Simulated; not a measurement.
# ZrO2 (Cubic zirconia, Fm-3m) under uniaxial strain along [001]

Wanted: the shifts of the zone-centre modes of ZrO2 (Cubic zirconia, Fm-3m) with strain.

Calculated with an electronic-structure code; DFT LDA, scalar-relativistic, plane waves, PAW; PAW set soft_1.

The database entry behind the starting cell differs from later determinations by our own check (about 0.5 % short), so it need not match the best structure at ambient conditions.

### 1. The starting structure

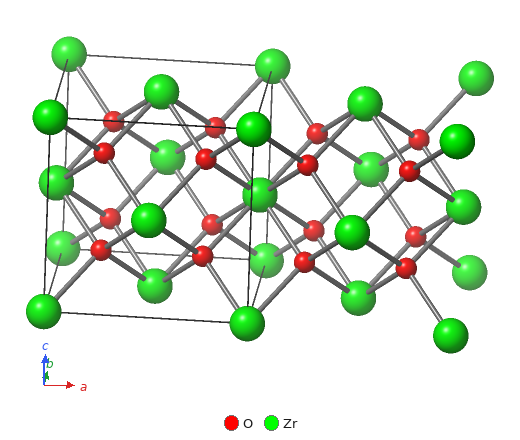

The cell as given, slightly off an axis (oxygen red, zirconium green). 2×1×1 cells are drawn. This picture shows the conventional cell, with its axes. Some periodic images of atoms are drawn too.

### 2. Bringing the structure to rest

The cell and atoms are relaxed, since residual forces and stress would shift the frequencies.

File input.yaml:

```yaml
crystal:
  lattice:
    - [0.0, 2.535, 2.535]
    - [2.535, 0.0, 2.535]
    - [2.535, 2.535, 0.0]
  atoms:
    - { symbol: O, position: [0.25, 0.25, 0.25] }
    - { symbol: O, position: [0.75, 0.75, 0.75] }
    - { symbol: Zr, position: [0.0, 0.0, 0.0] }
kpoints:
  mp_grid: { grid: [8, 8, 8] }
hamiltonian:
  xc: lda
  pseudopotentials: { kind: paw, paw: { folder: soft_1 }, xc_functional: pbe }
scf:
  occupations: { method: gaussian, width: 0.02 }
output:
  forces: true
  stress: true
  eigenvalues: true
  write_density: true
  write_potential: true
  elf: true
  volumetric_format: npy
relax:
  adjacent_minimum: "off"
  f_tol: 0.005
  max_steps: 80
  cell: { stress_tol: 0.05 }
```

Started as:

```
$ dft run input.yaml --threads 4 --pin off --max-ram 10240MiB --backend cpu --events-out ev --progress --plain --runs-dir out
```

Numbers of over 12 decimals in the logs are rounded to 6 here.

Log:

```text
Engine: dft, x86_64-unknown-linux-gnu
Pseudopotentials: kind: paw
Pseudopotential: O, paw, valence charge 6, recommended cutoff 420 eV (normal), soft_1/O.paw
Pseudopotential: Zr, paw, valence charge 12, recommended cutoff 420 eV (normal), soft_1/Zr.paw
Functional definition: SPW92
  exchange = slater_x
  correlation = pw_c
Crystal: 3 atoms, lattice volume = 32.581 Å³
Basis set: ecut = 420 eV, 609 PW (Γ)
Bands: 16, of which v1, the nominal top of the filled ones, is band 12 counted from 1 (11 counted from 0)
Symmetry: 48 space group operations
Space group: Fm-3m (ITA 225), of the structure as read, at distance tolerance 3.2e-5 Å
k-points: 29 of 512
Non-local potential: O, projectors of the file, l = 0: 2, l = 1: 2, l = 2: 1
Non-local potential: Zr, projectors of the file, l = 0: 3, l = 1: 2, l = 2: 2, l = 3: 1
PAW form: soft (Blöchl's): semilocal exchange-correlation on the pseudo side does not see the compensation charge
PAW frozen core: O, regenerated for the run's functional, and the local potential with it (the file was generated under x = pbe(κ = 0.804, μ = 0.219515), c = pbe(β = 0.066725))
PAW frozen core: Zr, regenerated for the run's functional, and the local potential with it (the file was generated under x = pbe(κ = 0.804, μ = 0.219515), c = pbe(β = 0.066725))
PAW one-centre angular grid: O, 110 points (default); XC on 64 Gauss nodes
PAW one-centre angular grid: Zr, 590 points (default); XC on 64 Gauss nodes
Initial density: superposition of atomic densities (chi_scale 0.1, normalization cell, long waves kept (reshape's long-wave potential 0.00 eV rms))
Initial wavefunctions: pseudopotential atomic-orbital guess
Functional: x = slater, c = lda
SCF iter   1: F=—  HF=-5193.707898 eV  |F-HF|=—  |Δ(HF+E_count)|=         —  Δρ=5.36e-2  dr2=8.55e-1  ethr=3.10e-3  ⟨swp⟩=6.0  Hψ=2263  notcnv=0
preconditioner: auto → none  [insulator: Δε(μ)=3.636 eV  Ē_g=17.399 eV  σ=0.020 eV  W_gap=1.00  n_scr=14 (ndim 8)  ℏωp=30.5 eV  f_vac=0.000  D(μ)=0.00/eV (n_scr^D=0)  ε∞_Penn≈4.1]
SCF iter   2: F=—  HF=-5193.558566 eV  |F-HF|=—  |Δ(HF+E_count)|=   1.49e-1  Δρ=2.35e-2  dr2=1.11e-1  ethr=3.10e-3  ⟨swp⟩=2.2  Hψ=846  notcnv=0
SCF iter   3: F=—  HF=-5193.561492 eV  |F-HF|=—  |Δ(HF+E_count)|=   2.93e-3  Δρ=4.75e-3  dr2=7.11e-3  ethr=4.64e-4  ⟨swp⟩=2.0  Hψ=580  notcnv=0
SCF iter   4: F=—  HF=-5193.561435 eV  |F-HF|=—  |Δ(HF+E_count)|=   5.72e-5  Δρ=5.26e-4  dr2=3.10e-5  ethr=2.96e-5  ⟨swp⟩=2.0  Hψ=738  notcnv=0
SCF iter   5: F=—  HF=-5193.561464 eV  |F-HF|=—  |Δ(HF+E_count)|=   2.93e-5  Δρ=1.22e-4  dr2=1.28e-6  ethr=1.29e-7  ⟨swp⟩=2.4  Hψ=737  notcnv=0
SCF iter   6: F=-5193.561464 eV  HF=-5193.561464 eV  |F-HF|=1.84e-8  |Δ(HF+E_count)|=   3.75e-7  Δρ=1.01e-5  dr2=2.43e-8  ethr=4.17e-10  ⟨swp⟩=9.6  Hψ=3550  notcnv=0
SCF 1 converged in 6 iterations: F = -5193.561464 eV  dr2 = 2.43e-8
  greatest PAW one-centre occupation: 0.994 electrons in one spin orbital (limit 2), on the Zr atom at site 2 (counted from 0), in its partial waves of l = 0
relax step   1: F+E_penalty+E_count = -5193.56146431 eV  Δ(F+E_penalty+E_count) = +0.000e0 eV  max|allowed force component| = 3.662e-18 eV/Å  Δτ_max = 0.0000 Å  P = -6.628 GPa  Ω = 32.581 Å³  (6 SCF iters, dr2 threshold 1.00e-7 eV, accepted)
Crystal: 3 atoms, lattice volume = 31.612 Å³
Initial density: handed on by an earlier stage of this run
Initial wavefunctions: those handed on with the density
iter 1 solved again at ethr=2.95e-5 eV; its pass at ethr=3.10e-3 eV (dr2=7.08e-3 eV) is discarded
SCF iter   1: F=—  HF=-5193.584153 eV  |F-HF|=—  |Δ(HF+E_count)|=         —  Δρ=5.54e-3  dr2=7.55e-3  ethr=2.95e-5  ⟨swp⟩=1.0  Hψ=2962  notcnv=0
preconditioner: auto → none  [insulator: Δε(μ)=3.409 eV  Ē_g=17.456 eV  σ=0.020 eV  W_gap=1.00  n_scr=14 (ndim 8)  ℏωp=31.0 eV  f_vac=0.015  D(μ)=0.00/eV (n_scr^D=0)  ε∞_Penn≈4.1]
SCF iter   2: F=—  HF=-5193.582635 eV  |F-HF|=—  |Δ(HF+E_count)|=   1.52e-3  Δρ=3.17e-3  dr2=2.77e-3  ethr=2.95e-5  ⟨swp⟩=2.0  Hψ=811  notcnv=0
SCF iter   3: F=—  HF=-5193.581954 eV  |F-HF|=—  |Δ(HF+E_count)|=   6.81e-4  Δρ=7.45e-4  dr2=1.65e-4  ethr=1.15e-5  ⟨swp⟩=2.0  Hψ=765  notcnv=0
SCF iter   4: F=—  HF=-5193.581925 eV  |F-HF|=—  |Δ(HF+E_count)|=   2.93e-5  Δρ=1.91e-4  dr2=8.61e-6  ethr=6.88e-7  ⟨swp⟩=2.2  Hψ=712  notcnv=0
SCF iter   5: F=-5193.581925 eV  HF=-5193.581925 eV  |F-HF|=1.79e-8  |Δ(HF+E_count)|=   4.13e-7  Δρ=1.91e-5  dr2=5.66e-8  ethr=1.25e-9  ⟨swp⟩=6.8  Hψ=3108  notcnv=0
the search or the solves at the SCF's close seem to have found levels that the self-consistency loop had missed (the run counts 1). By its estimate they hold under 1e-12 electrons; where the run keeps them, the occupations were computed again with them
SCF 2 converged in 5 iterations: F = -5193.581925 eV  dr2 = 5.66e-8
relax step   2: F+E_penalty+E_count = -5193.58192533 eV  Δ(F+E_penalty+E_count) = -2.046e-2 eV  max|allowed force component| = 8.095e-18 eV/Å  Δτ_max = 0.0000 Å  P = +1.365 GPa  Ω = 31.612 Å³  energy of the carried Pulay correction = +3.936e-3 eV  (5 SCF iters, dr2 threshold 3.00e-7 eV, accepted)
Crystal: 3 atoms, lattice volume = 31.773 Å³
iter 1 solved again at ethr=1.16e-6 eV; its pass at ethr=3.10e-3 eV (dr2=2.77e-4 eV) is discarded
SCF iter   1: F=—  HF=-5193.581987 eV  |F-HF|=—  |Δ(HF+E_count)|=         —  Δρ=9.61e-4  dr2=2.26e-4  ethr=1.16e-6  ⟨swp⟩=2.0  Hψ=2617  notcnv=0
preconditioner: auto → none  [insulator: Δε(μ)=3.340 eV  Ē_g=17.397 eV  σ=0.020 eV  W_gap=1.00  n_scr=14 (ndim 8)  ℏωp=30.9 eV  f_vac=0.018  D(μ)=0.00/eV (n_scr^D=0)  ε∞_Penn≈4.2]
SCF iter   2: F=—  HF=-5193.581942 eV  |F-HF|=—  |Δ(HF+E_count)|=   4.57e-5  Δρ=5.50e-4  dr2=8.43e-5  ethr=9.43e-7  ⟨swp⟩=2.0  Hψ=695  notcnv=0
SCF iter   3: F=—  HF=-5193.581921 eV  |F-HF|=—  |Δ(HF+E_count)|=   2.09e-5  Δρ=1.25e-4  dr2=4.76e-6  ethr=3.51e-7  ⟨swp⟩=2.0  Hψ=648  notcnv=0
SCF iter   4: F=-5193.581920 eV  HF=-5193.581920 eV  |F-HF|=2.76e-8  |Δ(HF+E_count)|=   1.02e-6  Δρ=3.03e-5  dr2=2.17e-7  ethr=1.25e-9  ⟨swp⟩=6.8  Hψ=3122  notcnv=0
the search or the solves at the SCF's close seem to have found levels that the self-consistency loop had missed (the run counts 1). By its estimate they hold under 1e-12 electrons; where the run keeps them, the occupations were computed again with them
SCF 3 converged in 4 iterations: F = -5193.581920 eV  dr2 = 2.17e-7
relax step   3: F+E_penalty+E_count = -5193.58191957 eV  Δ(F+E_penalty+E_count) = +5.761e-6 eV  max|allowed force component| = 5.975e-18 eV/Å  Δτ_max = 0.0000 Å  P = -0.051 GPa  Ω = 31.773 Å³  energy of the carried Pulay correction = +3.272e-3 eV  (4 SCF iters, dr2 threshold 3.00e-7 eV, accepted)
[...]
relax step   4: F+E_penalty+E_count = -5193.58194446 eV  Δ(F+E_penalty+E_count) = -2.489e-5 eV  max|allowed force component| = 6.939e-18 eV/Å  Δτ_max = 0.0000 Å  P = -0.001 GPa  Ω = 31.768 Å³  energy of the carried Pulay correction = +3.296e-3 eV  (4 SCF iters, dr2 threshold 6.46e-9 eV, accepted)
[...]
relax step   5: F+E_penalty+E_count = -5193.57927600 eV  Δ(F+E_penalty+E_count) = +2.668e-3 eV  max|allowed force component| = 5.975e-18 eV/Å  Δτ_max = 0.0000 Å  P = -0.161 GPa  Ω = 31.768 Å³  stress off target by 1.61e-1 GPa  SCF on the basis re-selected at this cell (its energy is not comparable with the rows above)  (6 SCF iters)
[...]
relax step   6: F+E_penalty+E_count = -5193.57935974 eV  Δ(F+E_penalty+E_count) = -8.374e-5 eV  max|allowed force component| = 4.626e-18 eV/Å  Δτ_max = 0.0000 Å  P = -0.002 GPa  Ω = 31.749 Å³  energy of the carried Pulay correction = +7.434e-5 eV  (4 SCF iters, dr2 threshold 6.49e-8 eV, accepted)
iter 1 solved again at ethr=3.15e-8 eV; its pass at ethr=3.10e-3 eV (dr2=7.57e-6 eV) is discarded
SCF iter   1: F=—  HF=-5193.579283 eV  |F-HF|=—  |Δ(HF+E_count)|=         —  Δρ=6.33e-6  dr2=3.84e-9  ethr=3.15e-8  ⟨swp⟩=3.3  Hψ=3891  notcnv=0
preconditioner: auto → none  [insulator: Δε(μ)=3.351 eV  Ē_g=17.406 eV  σ=0.020 eV  W_gap=1.00  n_scr=14 (ndim 8)  ℏωp=30.9 eV  f_vac=0.016  D(μ)=0.00/eV (n_scr^D=0)  ε∞_Penn≈4.2]
SCF iter   2: F=—  HF=-5193.579282 eV  |F-HF|=—  |Δ(HF+E_count)|=   6.57e-7  Δρ=2.82e-6  dr2=1.04e-9  ethr=1.60e-11  ⟨swp⟩=2.1  Hψ=813  notcnv=0
SCF iter   3: F=—  HF=-5193.579282 eV  |F-HF|=—  |Δ(HF+E_count)|=  1.20e-10  Δρ=1.92e-6  dr2=8.79e-10  ethr=4.33e-12  ⟨swp⟩=2.0  Hψ=692  notcnv=0
SCF iter   4: F=-5193.579282 eV  HF=-5193.579282 eV  |F-HF|=2.73e-12  |Δ(HF+E_count)|=  2.26e-10  Δρ=1.55e-7  dr2=5.11e-12  ethr=1.00e-12  ⟨swp⟩=4.7  Hψ=2301  notcnv=0
SCF 7 converged in 4 iterations: F = -5193.579282 eV  dr2 = 5.11e-12
relax step   7: F+E_penalty+E_count = -5193.57928237 eV  Δ(F+E_penalty+E_count) = +7.738e-5 eV  max|allowed force component| = 4.530e-18 eV/Å  Δτ_max = 0.0000 Å  P = -0.004 GPa  Ω = 31.749 Å³  stress off target by 3.86e-3 GPa  SCF on the basis re-selected at this cell (its energy is not comparable with the rows above)  (4 SCF iters)
basis re-selected at this cell: Δ(F+E_penalty+E_count) = +7.738e-5 eV, ΔP = -0.002 GPa vs the last step (what re-selecting the basis moved, of the pressure what is left beyond the Pulay correction that the steps carried, after the strain that the cell walked since its last selection, with what the two solves' SCF thresholds leave and, on support functions, any second-order correction that the steps lacked; it is no m [...]
SCF converged after 4 iterations
Free energy (F): -5193.579282 eV
Harris-Foulkes:  -5193.579282 eV  (|F-HF|=2.73e-12)
Internal energy: -5193.579282 eV  (E = F + TS)
E sigma→0 (E₀):  -5193.579282 eV
Fermi energy:    14.034376 eV
--- Per-component energies (eV) ---
  E_band       = -54.017333
  E_kinetic    = 656.380943
  E_local      = -1086.288631  (includes V_loc(G=0)·N_el)
  E_nonlocal   = 184.507490
  E_hartree    = 372.098854
  E_xc         = -297.195299
  E_vxc        = -367.193009  (∫ρ·V_xc dr)
  E_paw        = -3161.914062  (= ΣΔE_a)
  E_vpaw       = -185.623453  (= ΣTr[D̂ρ^β])
  E_aug_tail   = 0.001576  (compensation charges beyond the density's cutoff)
  E_ewald      = -1861.734396
  E_core_change = 0.564243  (= ΣΔE_core)
  E_smearing   = -0.000000  (= −TS)
  E_closure    = -0.000000  (closes the sum)
  Σ components = -5193.579282   (vs F -5193.579282, Δ=0.00e0)
--- Forces (eV/Å), atoms counted from 1 ---
  atom   1  O     -0.00000000     0.00000000    -0.00000000
  atom   2  O      0.00000000    -0.00000000     0.00000000
  atom   3  Zr     0.00000000     0.00000000    -0.00000000
  max |Σ_I F_I| component: 1.16e-18 eV/Å
--- Stress (GPa, compression-positive) ---
       -0.003859       0.000000      -0.000000
       -0.000000      -0.003859      -0.000000
       -0.000000       0.000000      -0.003859
  P = ⅓ Tr σ = -0.0039 GPa (-0.039 kbar)
--- Band table (eV; the first three rows and the last of 29) ---
  k-point 0: bands = [... 8 lower, 6.8559, 11.8030, 11.8030, 11.8030, 15.7098, 15.7098, 19.0098, 22.2153]
  k-point 1: bands = [... 8 lower, 7.3149, 11.4274, 11.5001, 11.5001, 16.0287, 16.0287, 19.4762, 21.6399]
  k-point 2: bands = [... 8 lower, 8.3771, 10.6801, 10.9870, 10.9870, 16.4817, 16.4817, 19.3484, 21.4990]
  k-point 28: bands = [... 8 lower, 9.8958, 9.8958, 10.9221, 12.1445, 16.8666, 17.0417, 19.0002, 19.0002]
--- Relaxed structure (5 steps of the walk, 5 accepted, 2 SCFs on fresh bases) ---
  F+E_penalty+E_count = -5193.57928237 eV   max|allowed force component| = 4.530e-18 eV/Å   (the final SCF, on the basis selected at the relaxed cell)
  cell:  # Å, volume = 31.7490 Å³
    - [0, 2.513237, 2.513237]
    - [2.513237, 0, 2.513237]
    - [2.513237, 2.513237, 0]
  atoms:
    - { symbol: O, position: [0.25, 0.25, 0.25] }
    - { symbol: O, position: [0.750000, 0.750000, 0.750000] }
    - { symbol: Zr, position: [0, 0, 0] }
```

It took 19 s on 4 threads of Intel Xeon at 2.50GHz (Skylake/Cascade Lake), shared host; peak memory 0.34 GiB.

Relaxation path:

```csv
step,energy less that of the first step (eV),largest force component (eV/Å),pressure (GPa),volume (Å³)
1,0.0000,0.0000,-6.63,32.58
2,-0.0205,0.0000,1.36,31.61
3,-0.0205,0.0000,-0.05,31.77
4,-0.0205,0.0000,0.00,31.77
5*,-0.0178,0.0000,-0.16,31.77
6,-0.0179,0.0000,0.00,31.75
7*,-0.0178,0.0000,0.00,31.75
```

Relaxation steps marked * repeat the geometry before them on a plane-wave basis chosen anew for their cell, so energy and pressure can jump there.

Forces are held to the 48 operations that the run works with; a distortion that breaks them can't arise in this run.

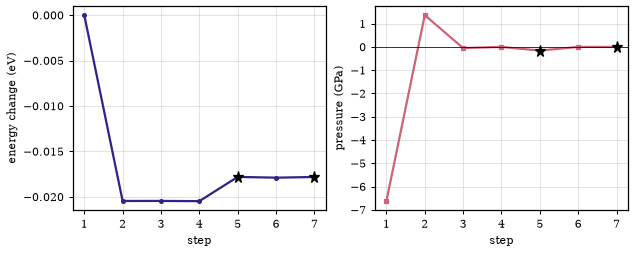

Energy and pressure along the relaxation. Stars mark steps on a basis chosen anew.

```
conventional cell, symmetrised  before  after  change
                         a (Å)   5.070  5.026  -0.9 %
                         b (Å)   5.070  5.026  -0.9 %
                         c (Å)   5.070  5.026  -0.9 %
              volume (Å³/atom)   10.86  10.58  -2.6 %
```

Final coordinates:

```cif
data_structure
_symmetry_space_group_name_H-M 'P 1'
_symmetry_Int_Tables_number 1
_cell_length_a 3.5543
_cell_length_b 3.5543
_cell_length_c 3.5543
_cell_angle_alpha 60.000
_cell_angle_beta 60.000
_cell_angle_gamma 60.000
_cell_volume 31.75
loop_
_atom_site_label
_atom_site_type_symbol
_atom_site_fract_x
_atom_site_fract_y
_atom_site_fract_z
_atom_site_occupancy
O1 O 0.25000 0.25000 0.25000 1
O2 O 0.75000 0.75000 0.75000 1
Zr3 Zr 0.00000 0.00000 0.00000 1
```

This step gave:

```
pressure          : -0.003859 GPa
gap on the k-mesh : 3.351 eV
volume per atom   : 10.58 Å³
```

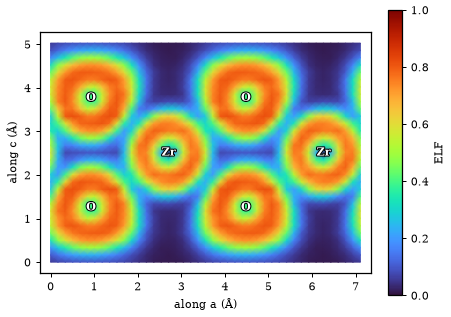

ELF in the ac plane of a cell with a along [110], b along [-110] and c along [001] of the cube at fractional y = 0.000, with atoms of O and Zr within 0.2 Å of it. It is the smooth field of the valence electrons, not physical close to the nuclei. The map starts off the cell's origin, so that atoms lie inside it.

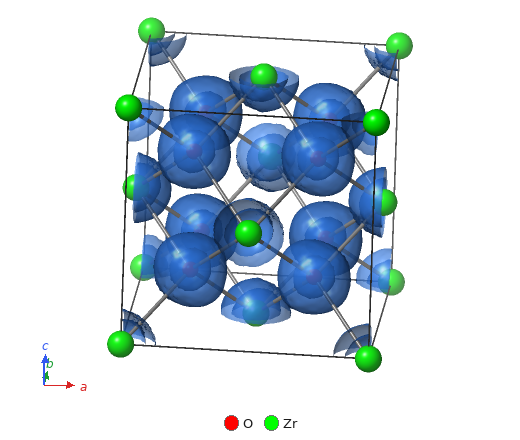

Surface of ELF = 0.74.

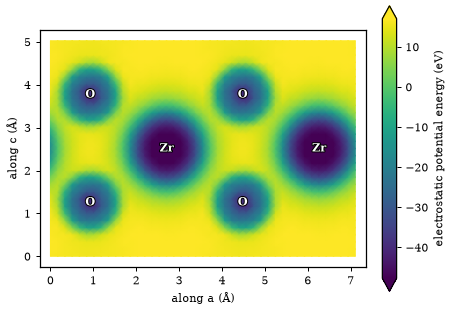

Electrostatic potential energy in the ac plane of a cell with a along [110], b along [-110] and c along [001] of the cube at fractional y = 0.000, with atoms of O and Zr within 0.2 Å of it. With pseudopotentials it is smooth inside the atoms' cores, unlike the true potential. The map starts off the cell's origin, so that atoms lie inside it.

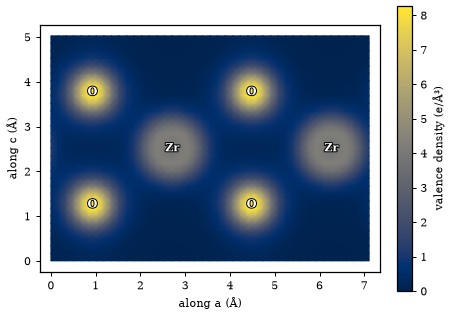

Valence density in the ac plane of a cell with a along [110], b along [-110] and c along [001] of the cube at fractional y = 0.000, with atoms of O and Zr within 0.2 Å of it. It is the smooth field of the valence electrons, not physical close to the nuclei. The map starts off the cell's origin, so that atoms lie inside it.

In this step the volume went from 10.86 to 10.58 Å³/atom.

### 3. Tight relaxation

Phonons need small forces and stress, so the relaxation is finished with tight tolerances on 8×8×8 k points.

input.yaml, the sections that differ from step 2:

```yaml
crystal:
  lattice:
    - [0.0, 2.5132368713, 2.5132368713]
    - [2.5132368713, 0.0, 2.5132368713]
    - [2.5132368713, 2.5132368713, 0.0]
  atoms:
    - { symbol: O, position: [0.25, 0.25, 0.25] }
    - { symbol: O, position: [0.75, 0.75, 0.75] }
    - { symbol: Zr, position: [0.0, 0.0, 0.0] }
scf:
  occupations: { method: fixed }
output:
  forces: true
  stress: true
  eigenvalues: true
relax:
  adjacent_minimum: "off"
  f_tol: 0.001
  max_steps: 60
  cell: { stress_tol: 0.01 }
# kpoints, hamiltonian: as in step 2
```

Log:

```text
[...]
Crystal: 3 atoms, lattice volume = 31.749 Å³
Basis set: ecut = 420 eV, 609 PW (Γ)
Bands: 16, of which v1, the nominal top of the filled ones, is band 12 counted from 1 (11 counted from 0)
Symmetry: 48 space group operations
[...]
k-points: 29 of 512
[...]
--- Relaxed structure (1 steps of the walk, 1 accepted, 1 SCFs on fresh bases) ---
[...]
cell:  # Å, volume = 31.7490 Å³
    - [0.0, 2.5132368713, 2.5132368713]
    - [2.5132368713, 0.0, 2.5132368713]
    - [2.5132368713, 2.5132368713, 0.0]
  atoms:
    - { symbol: O, position: [0.250000, 0.250000, 0.250000] }
    - { symbol: O, position: [0.75, 0.75, 0.75] }
    - { symbol: Zr, position: [0.0, 0.0, 0.0] }
[key lines of the parts left out:]
SCF converged after 5 iterations
Free energy (F): -5193.579282 eV
Fermi energy:    12.358905 eV
P = ⅓ Tr σ = -0.0039 GPa (-0.039 kbar)
```

It took 5.7 s on 4 threads; peak memory 0.31 GiB; 5.4 s of CPU time.

Little changed from the start: no atom moved by 0.005 Å and no cell edge by 0.1 %.

Numbers from this step:

```yaml
pressure: -0.003865 GPa
```

The forces vanish by symmetry and the pressure is -0.004 GPa, within the tolerances set. The cell now holds 10.58 Å³/atom.

(Part 1 of 3 ends here.)

[Logs are printed without paths, hosts, clocks, repeated set-up lines and the standing remarks that a program may print on its own settings, such as how far it seeks lower states.]

[Hosts, paths, dates, database ids (printed as entryN), source tags and the programs' standing remarks are cut or masked in the printed files.]
